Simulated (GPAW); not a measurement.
# Cost against accuracy in the optics of RbNbF3 (model structure)

Settings are changed, step by step, from a base run on RbNbF3 (model structure). The structure is a model built here, which may or may not match a known phase. It was built so: All V replaced by Nb in the Pm-3m structure of RbVF3. The cell given below was relaxed beforehand with the unnamed code.

Main program and level: GPAW 26.7.0; DFT, RPBE, plane-wave PAW (GPAW data sets), scalar-relativistic, RPA, optical limit.

### 1. The structure

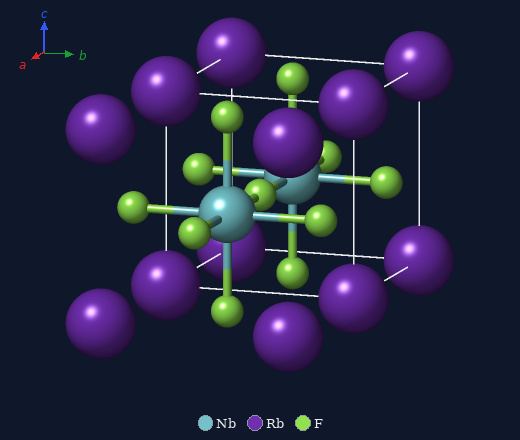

The cell as given, slightly off an axis (niobium teal, rubidium purple, fluorine green). 2×1×1 cells are drawn. Some periodic images of atoms are drawn too.

As a file:

```
Nb Rb F
1.0
     4.44586    0.00000    0.00000
     0.00000    4.44586    0.00000
     0.00000    0.00000    4.44586
Nb Rb F
1 1 3
Direct
  0.50000 0.50000 0.50000
  0.00000 0.00000 0.00000
  0.50000 0.00000 0.50000
  0.00000 0.50000 0.50000
  0.50000 0.50000 0.00000
```

### 2. Bands for the response

At the fixed density, many empty bands are solved on the mesh of the response, since the spectrum sums over them.

This step: DFT, RPBE, plane-wave PAW (GPAW data sets), scalar-relativistic, bands at fixed density (GPAW 26.7.0).

Input file nscf.py:

```python
from ase.dft.bandgap import bandgap
from gpaw import GPAW, FermiDirac

calc = GPAW('gs.gpw').fixed_density(kpts={'size': (8, 8, 8), 'gamma': True}, nbands=52, convergence={'bands': 46},
                                    occupations=FermiDirac(0.05), txt='nscf.txt')
print('gap (eV)', bandgap(calc, output=None)[0])
print('direct gap (eV)', bandgap(calc, direct=True, output=None)[0])
calc.write('full.gpw', mode='all')
```

On the command line:

```console
$ OMP_NUM_THREADS=1 python nscf.py
```

The program printed:

```text
Diagonalizing LCAO Hamiltonian
Converting LCAO to pw mode
convergence criteria:
- Maximum integral of absolute [eigenst]ate change: 4e-08 eV^2 / valence electron
maximum number of iterations: 150

SCF iterations
|iter     |      energy | eigst |  dens |
|iter:   1||             | +2.93 |       |
|iter:   2||             | +1.74 |       |
|iter:   3||             | +0.65 |       |
[...]
|iter:  10||             | -6.67 |       |
|iter:  11||             | -7.33 |       |
|iter:  12||             | -7.97c|       |
SCF steps: 12
  __  _  _
 | _ |_)|_||  |
 |__||  | ||/\| - 26.7.0

Versions:
  Python: 3.12.14
  ASE:    3.29.0
  Numpy:  2.5.5
  Scipy:  1.18.1
  Libxc:  7.0.0

Input parameters:
  mode=PW(ecut=400.0),
  convergence={'bands': 46},
  gpts=array([21, 21, 21]),
  kpts=MonkhorstPack(size=(8, 8, 8), gamma=True),
  maxiter=150,
  nbands=52,
  occupations=Occupations(name='fermi-dirac', width=0.05, fixmagmom=False),
  parallel={},
  xc=XC(name='RPBE')

--- standard output ---
gap (eV) 0.0
direct gap (eV) 0.0
```

It took 67 s on 1 thread of Arm Neoverse V1, shared host; peak memory 0.21 GiB.

### 3. Dielectric function, RPA

Transitions between filled and empty bands, summed over the zone, give the optical response, so mesh, band count and broadening shape it.

The induced potential is part of this response.

This step: DFT, RPBE, plane-wave PAW (GPAW data sets), scalar-relativistic, RPA, optical limit (GPAW 26.7.0).

Input file df.py:

```python
from gpaw.response.df import DielectricFunction

df = DielectricFunction('full.gpw', frequencies={'type': 'nonlinear', 'domega0': 0.03, 'omega2': 8},
                        ecut=30,
                        eta=0.15,
                        nbands=46,
                        rate=0.2,
                        txt='df.txt')
for direction in ['x']:
    df.get_dielectric_function(xc='RPA', direction=direction, filename=f'df_{direction}.csv')
```

On the command line:

```console
$ OMP_NUM_THREADS=1 python df.py
```

The program printed:

```text
Using integrator: PointIntegrator
NonLinearFrequencyDescriptor(from 0.000 to 75.754 eV, 514 points)
Nonperiodic BCs:  [False False False]
Using integrator: PointIntegrator
NonLinearFrequencyDescriptor(from 0.000 to 75.754 eV, 514 points)
Nonperiodic BCs:  [False False False]
Using integrator: PointIntegrator

Calculating chi0 body with:
    Ground state adapter containing:
    Number of spins: 1
    Number of kpoints: 512
    Number of irreducible kpoints: 35
    Number of completely occupied states: 20
    Number of partially occupied states: 24

[...]
Integral kind: spectral function wings

Calculating drude chi0 with:
    Number of frequency points:514
    Plasma frequency decay rate: 0.2 eV

    Ground state adapter containing:
    Number of spins: 1
    Number of kpoints: 512
    Number of irreducible kpoints: 35
    Number of completely occupied states: 20
    Number of partially occupied states: 24

Symmetries of q_c:
    Direct symmetries (Uq -> q): 48
    Indirect symmetries (TUq -> q): 0
In total 48 allowed symmetries.

35 groups of equivalent kpoints. 93.1640625% reduction.

Integral kind: intraband
Plasma frequency:
[[3.23+0.j 0.  -0.j 0.  +0.j]
 [0.  +0.j 3.23+0.j 0.  +0.j]
 [0.  +0.j 0.  +0.j 3.23+0.j]]
```

Elapsed: 16 s, on 1 thread; peak memory 0.28 GiB.

Numbers from this step:

* centre of weight of the strongest loss peak in the window: 2.206 eV

The Im ε, E ∥ x has structure finer than the step of the table below, so its rows give means over 1 eV, whole bins alone (the curve runs from 0.619 to 17.8 eV). Peaks (eV: height): 5.7: 1.47, 7.5: 1.46, 9.8: 3.42, 10.9: 2.02.

Sum at mesh points, not converged in k. The Im ε, E ∥ x by photon energy; means over each step:

```
photon energy (eV)  Im ε, E ∥ x
                 2        0.793
                 3        0.250
                 4        0.278
                 5        0.686
                 6         1.02
                 7        0.626
                 8         1.16
                 9         2.28
                10         2.35
                11         1.64
                12         1.04
                13        0.867
                14         1.01
                15         1.04
                16        0.991
                17         1.11
```

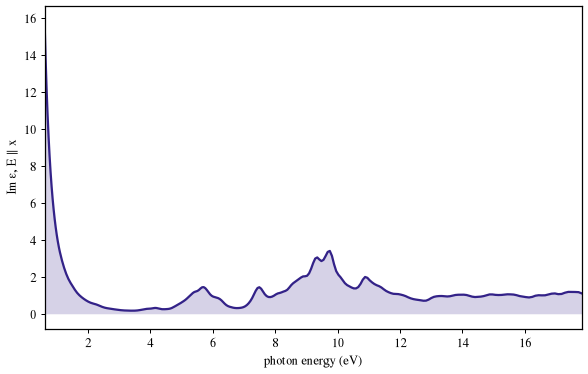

Im ε, E ∥ x, plotted against photon energy.

### 4. Fewer bands

Transitions reach only as high as the empty bands summed, and the bands left out also lower the static response.

Edit df.py of step 3 so:

```diff
@@ -5,3 +5,3 @@
                         eta=0.15,
-                        nbands=46,
+                        nbands=30,
                         rate=0.2,
```

On the command line:

```console
$ OMP_NUM_THREADS=1 python df.py
```

The program printed:

```text
Using integrator: PointIntegrator
NonLinearFrequencyDescriptor(from 0.000 to 63.145 eV, 494 points)
Nonperiodic BCs:  [False False False]
Using integrator: PointIntegrator
NonLinearFrequencyDescriptor(from 0.000 to 63.145 eV, 494 points)
Nonperiodic BCs:  [False False False]
Using integrator: PointIntegrator

Calculating chi0 body with:
    Ground state adapter containing:
    Number of spins: 1
    Number of kpoints: 512
    Number of irreducible kpoints: 35
    Number of completely occupied states: 20
    Number of partially occupied states: 24

[...]
Integral kind: spectral function wings

Calculating drude chi0 with:
    Number of frequency points:494
    Plasma frequency decay rate: 0.2 eV

    Ground state adapter containing:
    Number of spins: 1
    Number of kpoints: 512
    Number of irreducible kpoints: 35
    Number of completely occupied states: 20
    Number of partially occupied states: 24

Symmetries of q_c:
    Direct symmetries (Uq -> q): 48
    Indirect symmetries (TUq -> q): 0
In total 48 allowed symmetries.

35 groups of equivalent kpoints. 93.1640625% reduction.

Integral kind: intraband
Plasma frequency:
[[3.23+0.j 0.  -0.j 0.  +0.j]
 [0.  +0.j 3.23+0.j 0.  +0.j]
 [0.  +0.j 0.  +0.j 3.23+0.j]]
```

Wall time 9.5 s (1 thread); peak memory 0.28 GiB.

This step gave:

- centre of weight of the strongest loss peak in the window: 2.411 eV

The runs together. The Im ε by photon energy; read off at these points:

```
photon energy (eV)  base run  fewer bands
               1.0      4.41         4.41
               2.0     0.700        0.704
               3.0     0.233        0.232
               4.0     0.304        0.312
               5.0     0.632        0.650
               5.7      1.46         1.53
               6.0     0.972        0.815
               7.0     0.397            -
               7.5      1.45            -
               8.0      1.05            -
               9.0      2.07            -
               9.8      3.24            -
              10.0      2.21            -
              11.0      1.89            -
              12.0      1.07            -
              13.0     0.877            -
              14.0      1.06            -
              15.0      1.06            -
              16.0     0.936            -
              17.0      1.11            -
```

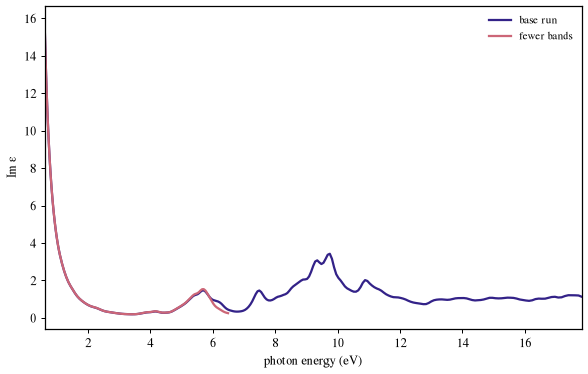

Im ε, plotted against photon energy.

The centre of weight of the strongest loss peak goes from 2.21 to 2.41 eV, at about the same cost with the bands' step included (this step alone took 9.5 s, against 16 s).

The most distinct maxima of the Im ε (base run) lie at 5.71, 7.50, 9.75 and 10.88 eV, the highest at 9.75 eV. 

### 5. Carrier damping, 0.01 eV

The carriers' scattering rate is a typed number in the Drude term.

Edit df.py of step 4 so:

```diff
@@ -5,4 +5,4 @@
                         eta=0.15,
-                        nbands=30,
-                        rate=0.2,
+                        nbands=46,
+                        rate=0.01,
                         txt='df.txt')
```

On the command line:

```console
$ OMP_NUM_THREADS=1 python df.py
```

The program printed:

```text
Using integrator: PointIntegrator
NonLinearFrequencyDescriptor(from 0.000 to 75.754 eV, 514 points)
Nonperiodic BCs:  [False False False]
Using integrator: PointIntegrator
NonLinearFrequencyDescriptor(from 0.000 to 75.754 eV, 514 points)
Nonperiodic BCs:  [False False False]
Using integrator: PointIntegrator

Calculating chi0 body with:
    Ground state adapter containing:
    Number of spins: 1
    Number of kpoints: 512
    Number of irreducible kpoints: 35
    Number of completely occupied states: 20
    Number of partially occupied states: 24

[...]
Integral kind: spectral function wings

Calculating drude chi0 with:
    Number of frequency points:514
    Plasma frequency decay rate: 0.01 eV

    Ground state adapter containing:
    Number of spins: 1
    Number of kpoints: 512
    Number of irreducible kpoints: 35
    Number of completely occupied states: 20
    Number of partially occupied states: 24

Symmetries of q_c:
    Direct symmetries (Uq -> q): 48
    Indirect symmetries (TUq -> q): 0
In total 48 allowed symmetries.

35 groups of equivalent kpoints. 93.1640625% reduction.

Integral kind: intraband
Plasma frequency:
[[3.23+0.j 0.  -0.j 0.  +0.j]
 [0.  +0.j 3.23+0.j 0.  +0.j]
 [0.  +0.j 0.  +0.j 3.23+0.j]]
```

Wall time 16 s (1 thread); peak memory 0.28 GiB.

Numbers from this step:

| Quantity | Value |
| --- | --- |
| centre of weight of the strongest loss peak in the window | 2.187 eV |

The Im ε has structure finer than the step of the table below, so its rows give means over 1 eV, whole bins alone (the curve runs from 0.619 to 17.8 eV). Peaks (eV: height): base run 5.7: 1.47, 7.5: 1.46, 9.8: 3.42, 10.9: 2.02; carrier damping, 0.01 eV 5.7: 1.45, 7.5: 1.45, 9.8: 3.42, 10.9: 2.01.

The runs together. The Im ε by photon energy; means over each step:

```
photon energy (eV)  base run  carrier damping, 0.01 eV
                 2     0.793                     0.243
                 3     0.250                    0.0966
                 4     0.278                     0.214
                 5     0.686                     0.654
                 6      1.02                     0.998
                 7     0.626                     0.614
                 8      1.16                      1.15
                 9      2.28                      2.27
                10      2.35                      2.35
                11      1.64                      1.64
                12      1.04                      1.04
                13     0.867                     0.865
                14      1.01                      1.00
                15      1.04                      1.03
                16     0.991                     0.990
                17      1.11                      1.11
```

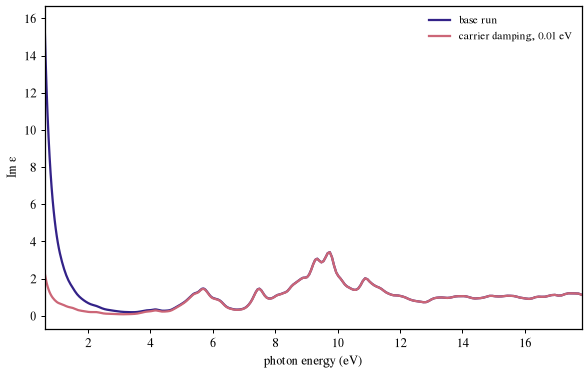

Im ε, plotted against photon energy.

The centre of weight of the strongest loss peak goes from 2.21 to 2.19 eV, at about the same cost with the bands' step included (this step alone took 16 s, against 16 s).

### 6. Broadening, 0.3 eV

Only the lines' width or shape changes, not the transitions.

Edit df.py of step 5 so:

```diff
@@ -4,5 +4,5 @@
                         ecut=30,
-                        eta=0.15,
+                        eta=0.3,
                         nbands=46,
-                        rate=0.01,
+                        rate=0.2,
                         txt='df.txt')
```

On the command line:

```console
$ OMP_NUM_THREADS=1 python df.py
```

The program printed:

```text
Using integrator: PointIntegrator
NonLinearFrequencyDescriptor(from 0.000 to 75.754 eV, 514 points)
Nonperiodic BCs:  [False False False]
Using integrator: PointIntegrator
NonLinearFrequencyDescriptor(from 0.000 to 75.754 eV, 514 points)
Nonperiodic BCs:  [False False False]
Using integrator: PointIntegrator

Calculating chi0 body with:
    Ground state adapter containing:
    Number of spins: 1
    Number of kpoints: 512
    Number of irreducible kpoints: 35
    Number of completely occupied states: 20
    Number of partially occupied states: 24

[...]
Integral kind: spectral function wings

Calculating drude chi0 with:
    Number of frequency points:514
    Plasma frequency decay rate: 0.2 eV

    Ground state adapter containing:
    Number of spins: 1
    Number of kpoints: 512
    Number of irreducible kpoints: 35
    Number of completely occupied states: 20
    Number of partially occupied states: 24

Symmetries of q_c:
    Direct symmetries (Uq -> q): 48
    Indirect symmetries (TUq -> q): 0
In total 48 allowed symmetries.

35 groups of equivalent kpoints. 93.1640625% reduction.

Integral kind: intraband
Plasma frequency:
[[3.23+0.j 0.  -0.j 0.  +0.j]
 [0.  +0.j 3.23+0.j 0.  +0.j]
 [0.  +0.j 0.  +0.j 3.23+0.j]]
```

Wall time 16 s (1 thread); peak memory 0.28 GiB.

Numbers from this step:

| Property | Result |
| --- | --- |
| centre of weight of the strongest loss peak in the window | 2.199 eV |

The Im ε has structure finer than the step of the table below, so its rows give means over 1 eV, whole bins alone (the curve runs from 0.619 to 17.8 eV). Peaks (eV: height): base run 5.7: 1.47, 7.5: 1.46, 9.8: 3.42, 10.9: 2.02; broadening, 0.3 eV 5.7: 1.16, 9.7: 2.75.

The runs together. The Im ε by photon energy; means over each step:

```
photon energy (eV)  base run  broadening, 0.3 eV
                 2     0.793               0.838
                 3     0.250               0.297
                 4     0.278               0.314
                 5     0.686               0.687
                 6      1.02               0.938
                 7     0.626               0.706
                 8      1.16                1.20
                 9      2.28                2.13
                10      2.35                2.21
                11      1.64                1.59
                12      1.04                1.08
                13     0.867               0.905
                14      1.01                1.00
                15      1.04                1.02
                16     0.991               0.997
                17      1.11                1.09
```

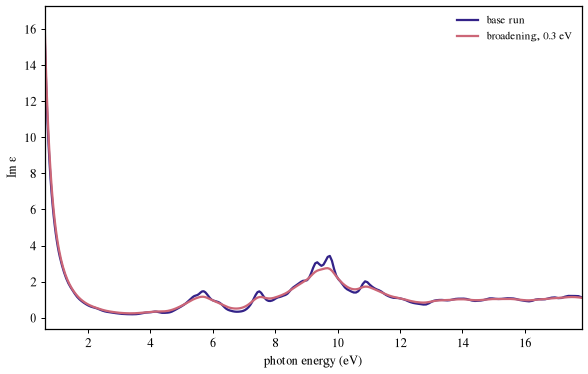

Im ε, plotted against photon energy.

The centre of weight of the strongest loss peak goes from 2.21 to 2.20 eV, at about the same cost with the bands' step included (this step alone took 16 s, against 16 s).

### 7. The ladder

Times include the step that made the bands; memory is that of the last step alone.

Times are for 1 thread of Arm Neoverse V1, shared host. The runs compared:

```
no.                       run  centre of weight of the strongest loss peak in the window (eV)  time  memory (GiB)
  1  dielectric function, RPA                                                           2.206  83 s          0.28
  2               fewer bands                                                           2.411  77 s          0.28
  3  carrier damping, 0.01 eV                                                           2.187  83 s          0.28
  4        broadening, 0.3 eV                                                           2.199  83 s          0.28
```

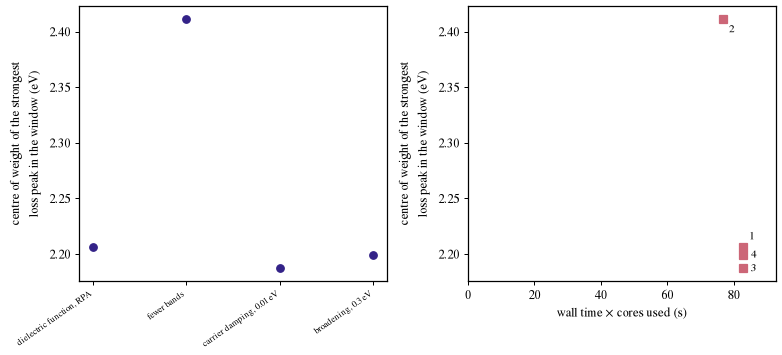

The series as plots; the last panel sets the first result against cost, with the runs numbered as in the table.

### 8. Outcome

- centre of weight of the strongest loss peak in the window, first axis: 2.21 eV

**Reading.** The centre of weight of the loss peak moves most in “fewer bands” (+9 %). It changes by under 1 % in “carrier damping, 0.01 eV” and “broadening, 0.3 eV”. The carriers' damping of 0.2 eV is typed, not computed; it shapes the response at the lowest energies. The run has no spin polarisation; magnetic order or correlation, untested here, could change the spectrum. The curves end at 18 eV, about where the summed bands run out. In this version of GPAW the matrix elements of the optical limit are incomplete, which can lower ε − 1 by up to a tenth where first-row anions or d states rule, and shift it by more in d metals. GPAW's carrier term has the form −ωp²/(ω + i·rate)², which damps like twice the rate and fails at low energy, so the curves leave the lowest energies out. In the base run the sum runs over mesh points 0.18 Å⁻¹ apart with no interpolation, so peaks are partly noise of the mesh, and the Drude plasma energy, a sum over the Fermi surface, isn't converged.

[Machine, clock and banner lines and Python warnings are left out of the logs.]

[Logs are printed without paths, hosts, clocks, repeated set-up lines and the standing remarks that a program may print on its own settings, such as how far it seeks lower states.]

[Hosts, paths, dates, database ids (printed as entryN), source tags and the programs' standing remarks are cut or masked in the printed files.]
